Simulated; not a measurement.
# Magnetic order in a calculation of Sr₂CoCl₂O₂

Sr₂CoCl₂O₂ (space group I4/mmm, No. 139). Collinear spins, PBEsol+U. Red arrows stand for moments up, blue ones for moments down; the arrows' direction in space is only a way to draw them. Other atoms are drawn small. Thin lines mark a cell that repeats in the calculation.

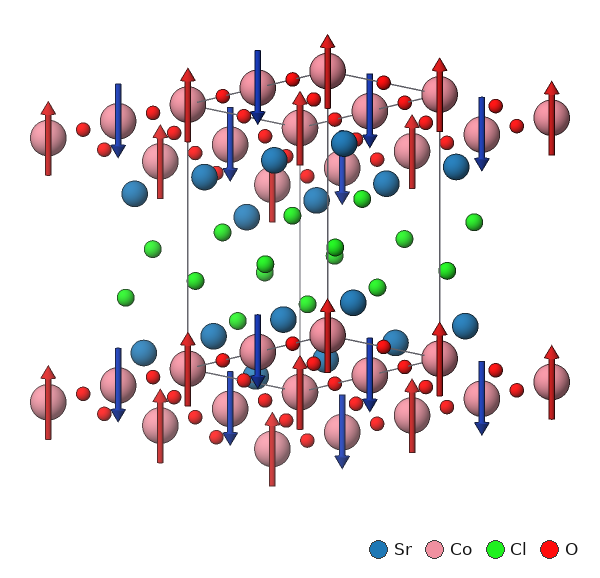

The Co atoms carry 2.44 μB each, as the program attributes them to the atoms. Counted once each, as many moments point up as down, so the order is antiferromagnetic; the picture shows some atoms more than once. Seen from any one Co atom, of the 4 Co at 4.04 Å, 2 are parallel and 2 antiparallel; all four Co at 5.71 Å are antiparallel. One run doesn't tell whether another order has a lower energy.

Run time: 42 s on 4 threads of AMD EPYC 9R14 (Zen 4), shared host (SCF, PBEsol+U, spin-polarised, Sr2CoCl2O2, 14 atoms, k-mesh 10×5×10, cutoff 420 eV).
